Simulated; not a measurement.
**Electron–phonon renormalisation of the gap of CdF2**

Wanted: the zero-point renormalisation and temperature dependence of the gap of CdF2. The cell was relaxed beforehand at this level; its volume lies 4.9 % under that of the starting entry.

Calculated with an electronic-structure code; DFT LDA, scalar-relativistic, plane waves, PAW; PAW set soft_1.

## Step 1: The structure

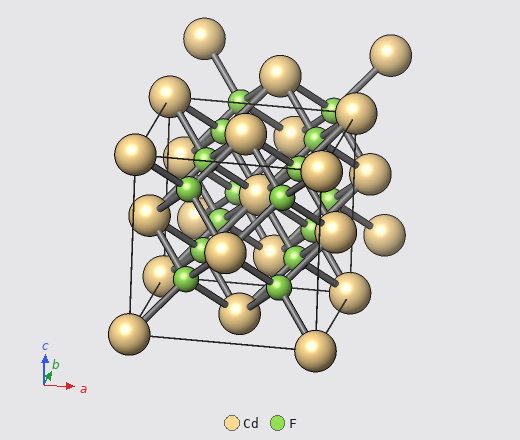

Start, viewed slightly off an axis; cadmium orange, fluorine green. 1×2×1 cells are drawn. This picture shows the conventional cell, with its axes. Some periodic images of atoms are drawn too.

## Step 2: Tight relaxation

The runs that follow take small differences, which need a base closer to rest than an ordinary relaxation gives.

input.yaml

```yaml
crystal:
  lattice:
    - [0.0, 2.6489442907, 2.6489442907]
    - [2.6489442907, 0.0, 2.6489442907]
    - [2.6489442907, 2.6489442907, 0.0]
  atoms:
    - { symbol: Cd, position: [0.0, 0.0, 0.0] }
    - { symbol: F, position: [0.25, 0.25, 0.25] }
    - { symbol: F, position: [0.75, 0.75, 0.75] }
kpoints:
  mp_grid: { grid: [8, 8, 8] }
hamiltonian:
  xc: lda
  pseudopotentials: { kind: paw, paw: { folder: soft_1 }, xc_functional: pbe }
scf:
  occupations: { method: fixed }
output:
  forces: true
  stress: true
  eigenvalues: true
  write_density: true
  write_potential: true
  elf: true
  volumetric_format: npy
relax:
  adjacent_minimum: "off"
  f_tol: 0.001
  max_steps: 60
  cell: { stress_tol: 0.01 }
```

Run with:

```bash
$ dft run input.yaml --threads 4 --pin off --max-ram 10240MiB --backend cpu --events-out ev --progress --plain --runs-dir out
```

Numbers of over 12 decimals in the logs are rounded to 6 here.

Output:

```text
Engine: dft, aarch64-unknown-linux-gnu
Pseudopotentials: kind: paw
Pseudopotential: Cd, paw, valence charge 20, recommended cutoff 420 eV (normal), soft_1/Cd.paw
Pseudopotential: F, paw, valence charge 7, recommended cutoff 420 eV (normal), soft_1/F.paw
Functional definition: SPW92
  exchange = slater_x
  correlation = pw_c
Crystal: 3 atoms, lattice volume = 37.175 Å³
Basis set: ecut = 420 eV, 725 PW (Γ)
Bands: 21, of which v1, the nominal top of the filled ones, is band 17 counted from 1 (16 counted from 0)
Symmetry: 48 space group operations
Space group: Fm-3m (ITA 225), of the structure as read, at distance tolerance 3.3e-5 Å
k-points: 29 of 512
Non-local potential: Cd, projectors of the file, l = 0: 3, l = 1: 2, l = 2: 2, l = 3: 1
Non-local potential: F, projectors of the file, l = 0: 2, l = 1: 2, l = 2: 1
PAW form: soft (Blöchl's): semilocal exchange-correlation on the pseudo side does not see the compensation charge
PAW frozen core: Cd, regenerated for the run's functional, and the local potential with it (the file was generated under x = pbe(κ = 0.804, μ = 0.219515), c = pbe(β = 0.066725))
PAW frozen core: F, regenerated for the run's functional, and the local potential with it (the file was generated under x = pbe(κ = 0.804, μ = 0.219515), c = pbe(β = 0.066725))
PAW one-centre angular grid: Cd, 590 points (default); XC on 64 Gauss nodes
PAW one-centre angular grid: F, 110 points (default); XC on 64 Gauss nodes
Initial density: superposition of atomic densities (chi_scale 0.1, normalization cell, long waves kept (reshape's long-wave potential 0.00 eV rms))
Initial wavefunctions: pseudopotential atomic-orbital guess
Functional: x = slater, c = lda
SCF iter   1: F=—  HF=-9711.953285 eV  |F-HF|=—  |Δ(HF+E_count)|=         —  Δρ=2.30e-1  dr2=1.67e1  ethr=3.10e-3  ⟨swp⟩=4.6  Hψ=2278  notcnv=0  defer=51
preconditioner: auto → none  [insulator: Δε(μ)=0.262 eV  Ē_g=17.395 eV  n_scr=14 (ndim 8)  ℏωp=31.1 eV  f_vac=0.081  ε∞_Penn≈4.2]
SCF iter   2: F=—  HF=-9707.940402 eV  |F-HF|=—  |Δ(HF+E_count)|=    4.01e0  Δρ=1.48e-1  dr2=4.89e0  ethr=3.10e-3  ⟨swp⟩=3.9  Hψ=1716  notcnv=0  defer=53
SCF iter   3: F=—  HF=-9706.417544 eV  |F-HF|=—  |Δ(HF+E_count)|=    1.52e0  Δρ=2.02e-2  dr2=7.07e-2  ethr=3.10e-3  ⟨swp⟩=3.0  Hψ=1354  notcnv=0  defer=6
SCF iter   4: F=—  HF=-9706.411496 eV  |F-HF|=—  |Δ(HF+E_count)|=   6.05e-3  Δρ=5.11e-3  dr2=2.82e-3  ethr=2.08e-4  ⟨swp⟩=3.0  Hψ=1365  notcnv=0  defer=56
SCF iter   5: F=—  HF=-9706.414033 eV  |F-HF|=—  |Δ(HF+E_count)|=   2.54e-3  Δρ=7.07e-4  dr2=1.03e-4  ethr=8.30e-6  ⟨swp⟩=2.3  Hψ=1165  notcnv=0  defer=56
SCF iter   6: F=—  HF=-9706.414122 eV  |F-HF|=—  |Δ(HF+E_count)|=   8.89e-5  Δρ=3.91e-4  dr2=4.04e-5  ethr=3.03e-7  ⟨swp⟩=2.0  Hψ=1143  notcnv=0  defer=45
SCF iter   7: F=—  HF=-9706.414110 eV  |F-HF|=—  |Δ(HF+E_count)|=   1.23e-5  Δρ=7.92e-5  dr2=1.83e-6  ethr=1.19e-7  ⟨swp⟩=2.4  Hψ=1062  notcnv=0
SCF iter   8: F=-9706.414109 eV  HF=-9706.414109 eV  |F-HF|=2.85e-8  |Δ(HF+E_count)|=   5.44e-7  Δρ=1.14e-5  dr2=3.88e-8  ethr=2.94e-10  ⟨swp⟩=6.7  Hψ=4325  notcnv=0
SCF 1 converged in 8 iterations: F = -9706.414109 eV  dr2 = 3.88e-8
  greatest PAW one-centre occupation: 1.000 electrons in one spin orbital (limit 2), on the Cd atom at site 0 (counted from 0), in its partial waves of l = 0
relax step   1: F+E_penalty+E_count = -9706.41410893 eV  Δ(F+E_penalty+E_count) = +0.000e0 eV  max|allowed force component| = 5.397e-18 eV/Å  Δτ_max = 0.0000 Å  P = -0.008 GPa  Ω = 37.175 Å³  (8 SCF iters, dr2 threshold 1.00e-7 eV, accepted)
Initial density: handed on by an earlier stage of this run
Initial wavefunctions: pseudopotential atomic-orbital guess (no wavefunctions were taken with the density)
iter 1 solved again at ethr=1.88e-8 eV; its pass at ethr=3.10e-3 eV (dr2=6.40e-6 eV) is discarded
SCF iter   1: F=—  HF=-9706.414113 eV  |F-HF|=—  |Δ(HF+E_count)|=         —  Δρ=1.14e-5  dr2=3.89e-8  ethr=1.88e-8  ⟨swp⟩=3.0  Hψ=3903  notcnv=0  defer=55
preconditioner: auto → none  [insulator: Δε(μ)=2.989 eV  Ē_g=16.594 eV  n_scr=14 (ndim 8)  ℏωp=31.1 eV  f_vac=0.121  ε∞_Penn≈4.5]
SCF iter   2: F=—  HF=-9706.414109 eV  |F-HF|=—  |Δ(HF+E_count)|=   3.63e-6  Δρ=6.65e-6  dr2=6.67e-9  ethr=1.14e-10  ⟨swp⟩=2.0  Hψ=986  notcnv=0  defer=6
SCF iter   3: F=—  HF=-9706.414109 eV  |F-HF|=—  |Δ(HF+E_count)|=   1.86e-9  Δρ=1.56e-6  dr2=6.60e-10  ethr=1.96e-11  ⟨swp⟩=2.0  Hψ=986  notcnv=0  defer=6
SCF iter   4: F=—  HF=-9706.414109 eV  |F-HF|=—  |Δ(HF+E_count)|=  1.36e-10  Δρ=7.40e-7  dr2=1.10e-10  ethr=1.94e-12  ⟨swp⟩=2.4  Hψ=864  notcnv=0  defer=6
SCF iter   5: F=—  HF=-9706.414109 eV  |F-HF|=—  |Δ(HF+E_count)|=  3.09e-11  Δρ=7.79e-8  dr2=1.30e-12  ethr=1.00e-12  ⟨swp⟩=1.0  Hψ=620  notcnv=0  defer=6
SCF iter   6: F=-9706.414109 eV  HF=-9706.414109 eV  |F-HF|=1.82e-12  |Δ(HF+E_count)|=    0.00e0  Δρ=1.40e-8  dr2=4.17e-14  ethr=1.00e-12  ⟨swp⟩=6.1  Hψ=2504  notcnv=0
SCF 2 converged in 6 iterations: F = -9706.414109 eV  dr2 = 4.17e-14
relax step   2: F+E_penalty+E_count = -9706.41410895 eV  Δ(F+E_penalty+E_count) = -1.711e-8 eV  max|allowed force component| = 7.324e-18 eV/Å  Δτ_max = 0.0000 Å  P = -0.008 GPa  Ω = 37.175 Å³  stress off target by 7.62e-3 GPa  SCF on the basis re-selected at this cell (its energy is not comparable with the rows above)  (6 SCF iters)
basis re-selected at this cell: Δ(F+E_penalty+E_count) = -1.711e-8 eV, ΔP = +0.000 GPa vs the last step (what re-selecting the basis moved, of the pressure what is left beyond the Pulay correction that the steps carried, after the strain that the cell walked since its last selection, with what the two solves' SCF thresholds leave and, on support functions, any second-order correction that the steps lacked; it is no m [...]
SCF converged after 6 iterations
Free energy (F): -9706.414109 eV
Harris-Foulkes:  -9706.414109 eV  (|F-HF|=1.82e-12)
Internal energy: -9706.414109 eV  (E = F + TS)
E sigma→0 (E₀):  -9706.414109 eV
Fermi energy:    6.790792 eV
--- Per-component energies (eV) ---
  E_band       = -467.650280
  E_kinetic    = 834.285728
  E_local      = -4165.008948  (includes V_loc(G=0)·N_el)
  E_nonlocal   = 310.079053
  E_hartree    = 1826.804413
  E_xc         = -305.342262
  E_vxc        = -389.983769  (∫ρ·V_xc dr)
  E_paw        = -4349.840875  (= ΣΔE_a)
  E_vpaw       = -710.632944  (= ΣTr[D̂ρ^β])
  E_aug_tail   = 0.001786  (compensation charges beyond the density's cutoff)
  E_ewald      = -3858.386077
  E_core_change = 0.993073  (= ΣΔE_core)
  E_smearing   = -0.000000  (= −TS)
  E_closure    = -0.000000  (closes the sum)
  Σ components = -9706.414109   (vs F -9706.414109, Δ=0.00e0)
--- Forces (eV/Å), atoms counted from 1 ---
  atom   1  Cd    -0.00000000    -0.00000000    -0.00000000
  atom   2  F      0.00000000     0.00000000    -0.00000000
  atom   3  F      0.00000000    -0.00000000     0.00000000
  max |Σ_I F_I| component: 1.39e-17 eV/Å
--- Stress (GPa, compression-positive) ---
       -0.007620       0.000000      -0.000000
       -0.000000      -0.007620       0.000000
        0.000000       0.000000      -0.007620
  P = ⅓ Tr σ = -0.0076 GPa (-0.076 kbar)
--- Band table (eV; the first three rows and the last of 29) ---
  k-point 0: bands = [... 13 lower, 5.6372, 6.3852, 6.3852, 6.3852, 9.7795, 19.3227, 19.3227, 19.3227]
  k-point 1: bands = [... 13 lower, 5.5438, 6.2312, 6.3764, 6.3764, 10.3940, 18.5970, 19.5788, 19.5788]
  k-point 2: bands = [... 13 lower, 5.2524, 5.6229, 6.3901, 6.3901, 11.7611, 17.4212, 20.2460, 20.2460]
  k-point 28: bands = [... 13 lower, 5.1271, 5.1271, 6.0473, 6.7908, 15.0257, 17.9862, 18.5376, 18.5376]
--- Relaxed structure (1 steps of the walk, 1 accepted, 1 SCFs on fresh bases) ---
  F+E_penalty+E_count = -9706.41410895 eV   max|allowed force component| = 7.324e-18 eV/Å   (the final SCF, on the basis selected at the relaxed cell)
  cell:  # Å, volume = 37.1748 Å³
    - [0.0, 2.6489442907, 2.6489442907]
    - [2.6489442907, 0.0, 2.6489442907]
    - [2.6489442907, 2.6489442907, 0.0]
  atoms:
    - { symbol: Cd, position: [0.0, 0.0, 0.0] }
    - { symbol: F, position: [0.250000, 0.250000, 0.250000] }
    - { symbol: F, position: [0.75, 0.75, 0.75] }
```

Wall time 1.1 s (4 threads of Arm Neoverse V1, shared host); peak memory 0.3 GiB; 3.7 s of CPU time.

Little changed from the start: no atom moved by 0.005 Å and no cell edge by 0.1 %.

This step gave:

- free energy: -9706.4141 eV
- pressure: -0.007620 GPa
- energy per atom: -3235.4714 eV
- volume per atom: 12.39 Å³/atom
- VBM k: 0.25, -0.5, -0.25
- CBM k: 0, 0, 0
- gap on the ground-state mesh: 2.989 eV
- direct gap on the ground-state mesh: 3.394 eV

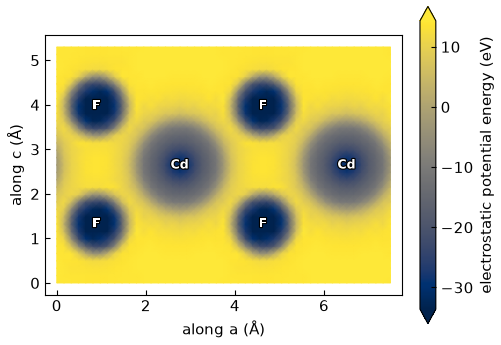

Electrostatic potential energy in the ac plane of a cell with a along [110], b along [-110] and c along [001] of the cube at fractional y = 0.000, with atoms of Cd and F within 0.2 Å of it. With pseudopotentials it is smooth inside the atoms' cores, unlike the true potential. The map starts off the cell's origin, so that atoms lie inside it.

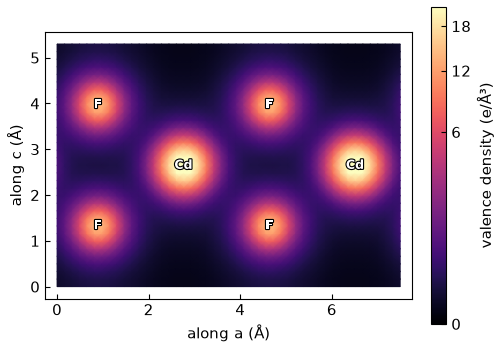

Valence density in the ac plane of a cell with a along [110], b along [-110] and c along [001] of the cube at fractional y = 0.000, with atoms of Cd and F within 0.2 Å of it. It is the smooth field of the valence electrons, not physical close to the nuclei. The map starts off the cell's origin, so that atoms lie inside it. The colour scale is stretched toward low values.

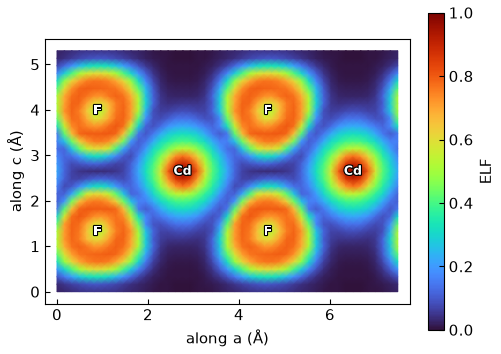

ELF in the ac plane of a cell with a along [110], b along [-110] and c along [001] of the cube at fractional y = 0.000, with atoms of Cd and F within 0.2 Å of it. It is the smooth field of the valence electrons, not physical close to the nuclei. The map starts off the cell's origin, so that atoms lie inside it.

## Step 3: Effective masses

The curvature is taken from levels at small steps around each extremum, in 13 directions and at two step lengths.

input.yaml, the sections that differ from step 2:

```yaml
scf:
  occupations: { method: gaussian, width: 0.01 }
  n_extra_bands: 9
output:
  eigenvalues: true
  eigenstates:
    kpoints:
      - [0.0, 0.0, 0.0]
      - [0.0, 0.003372741, 0.003372741]
      - [0.003372741, 0.0, 0.003372741]
      - [0.003372741, 0.003372741, 0.0]
      - [0.002384888, 0.002384888, 0.004769776]
      - [-0.002384888, 0.002384888, 0.0]
      - [0.002384888, 0.004769776, 0.002384888]
      - [-0.002384888, 0.0, 0.002384888]
      [... 151 more points cut here ...]
checkpoint:
  read: start.run
  write: ck
  compress: false
  write_wavefunctions: false
  write_every: 100000
# crystal, kpoints, hamiltonian: as in step 2
# relax: removed
```

Output:

```text
[...]
Crystal: 3 atoms, lattice volume = 37.175 Å³
Basis set: ecut = 420 eV, 725 PW (Γ)
Bands: 26, of which v1, the nominal top of the filled ones, is band 17 counted from 1 (16 counted from 0)
Symmetry: 48 space group operations
[...]
k-points: 29 of 512
[...]
Stability of the state it starts from, as read at its close in the unpolarized treatment: not read negative (Ritz values of 1 − χ₀K, real part plus size of imaginary part, from 1.1 to 2.4, by its mixing steps under the symmetry group of the SCF that read it)
[...]
SCF iter   1: F=—  HF=-9706.414109 eV  |F-HF|=—  |Δ(HF+E_count)|=         —  Δρ=1.63e-7  dr2=3.06e-12  ethr=1.42e-8  ⟨swp⟩=3.0  Hψ=5342  notcnv=0
eigensolver tolerance schedule: the retry pair's looser diagonalisation over-reported the residual by 1584360.50 of it (diagonalisation noise at an unbounded share of the residual, at the tolerance the schedule requests for it); recorded, not acted on — ethr = c·dr2/N_el stays at c = 1.0e-1
[...]
SCF iter   2: F=-9706.414109 eV  HF=-9706.414109 eV  |F-HF|=5.46e-12  |Δ(HF+E_count)|=  4.00e-11  Δρ=1.97e-7  dr2=6.83e-12  ethr=1.00e-12  ⟨swp⟩=3.7  Hψ=2053  notcnv=0
SCF 1 converged in 2 iterations: F = -9706.414109 eV  dr2 = 6.83e-12
[...]
NSCF: frozen V_eff on 159 k-points
SCF converged after 2 iterations
Free energy (F): -9706.414109 eV
[...]
Internal energy: -9706.414109 eV  (E = F + TS)
E sigma→0 (E₀):  -9706.414109 eV
Fermi energy:    8.285157 eV
[...]
--- Band table (eV; the first three rows and the last of 29) ---
  k-point 0: bands = [... 13 lower, 5.6372, 6.3852, 6.3852, 6.3852, 9.7795, 19.3227, 19.3227, 19.3227, ... 5 higher]
  k-point 1: bands = [... 13 lower, 5.5438, 6.2312, 6.3764, 6.3764, 10.3940, 18.5970, 19.5788, 19.5788, ... 5 higher]
  k-point 2: bands = [... 13 lower, 5.2524, 5.6229, 6.3901, 6.3901, 11.7611, 17.4212, 20.2460, 20.2460, ... 5 higher]
  k-point 28: bands = [... 13 lower, 5.1271, 5.1271, 6.0473, 6.7908, 15.0257, 17.9862, 18.5376, 18.5376, ... 5 higher]
```

It took 2.1 s on 4 threads; peak memory 0.31 GiB; 6 s of CPU time.

This step gave:

```
gap                             : 2.989 eV
least direct gap at the extrema : 3.394 eV
```

Principal masses from central differences at 0.008 and 0.03 1/Å; none where several bands meet, where no mass tensor could be fitted or where the gap at the point is too small for a parabola. Band extrema:

| band | point | k1 | k2 | k3 | valleys in the zone | degeneracy | E - E_VBM (eV) | direct gap there (eV) | m1 (m_e) | m2 (m_e) | m3 (m_e) | DOS mass of one valley (m_e) | conductivity mass (m_e) | non-parabolicity (1/eV) |
| --- | --- | --- | --- | --- | --- | --- | --- | --- | --- | --- | --- | --- | --- | --- |
| conduction | Γ | 0 | 0 | 0 | 1 | 1 | 2.989 | 3.394 | 0.369 | 0.369 | 0.369 | 0.369 | 0.369 | - |
| valence | W | 0.25 | -0.5 | -0.25 | 6 | 1 | 0 | 8.235 | 2.17 | 2.17 | 6.45 | 3.12 | 2.78 | - |
| valence | Γ | 0 | 0 | 0 | 1 | 3 | -0.4055 | 3.394 | - | - | - | - | - | - |

Cartesian directions of the cell. Directional masses, by row:

| band | point | branch from the edge | offset from the edge (eV) | m along 100 (m_e) | m along 010 (m_e) | m along 001 (m_e) | m along 110 (m_e) | m along 101 (m_e) | m along 011 (m_e) | m along 111 (m_e) |
| --- | --- | --- | --- | --- | --- | --- | --- | --- | --- | --- |
| conduction | Γ | 1 | 0 | 0.369 | 0.369 | 0.369 | 0.369 | 0.369 | 0.369 | 0.369 |
| valence | W | 1 | 0 | 2.17 | 6.47 | 2.17 | 3.24 | 2.17 | 3.25 | 2.78 |
| valence | Γ | 1 | 0 | 16.7 | 16.7 | 16.7 | - | - | - | 16 |
| valence | Γ | 2 | 0 | 5.69 | 5.69 | 5.69 | 5.44 | 5.44 | 5.44 | 16 |
| valence | Γ | 3 | 0 | 5.69 | 5.69 | 5.69 | 4.35 | 4.35 | 4.35 | 3.36 |

Band alignment, in eV, zero at the valence-band maximum:

|  | energy (eV) |
| --- | --- |
| conduction Γ | 2.99 |
| valence W | 0.00 |
| valence Γ | -0.41 |
| valence Γ | -0.41 |
| valence Γ | -0.41 |

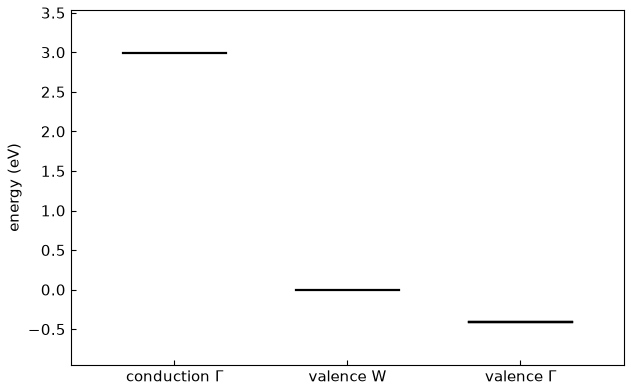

Band alignment.

The refined gap is 2.989 eV, within a few meV of the value on the ground-state mesh.

[end of part 1 of 5]

[Launcher and loader lines and one remark on files are left out of these logs.]

[Logs are printed without paths, hosts, clocks, repeated set-up lines and the standing remarks that a program may print on its own settings, such as how far it seeks lower states.]

[Hosts, paths, dates, database ids (printed as entryN), source tags and the programs' standing remarks are cut or masked in the printed files.]
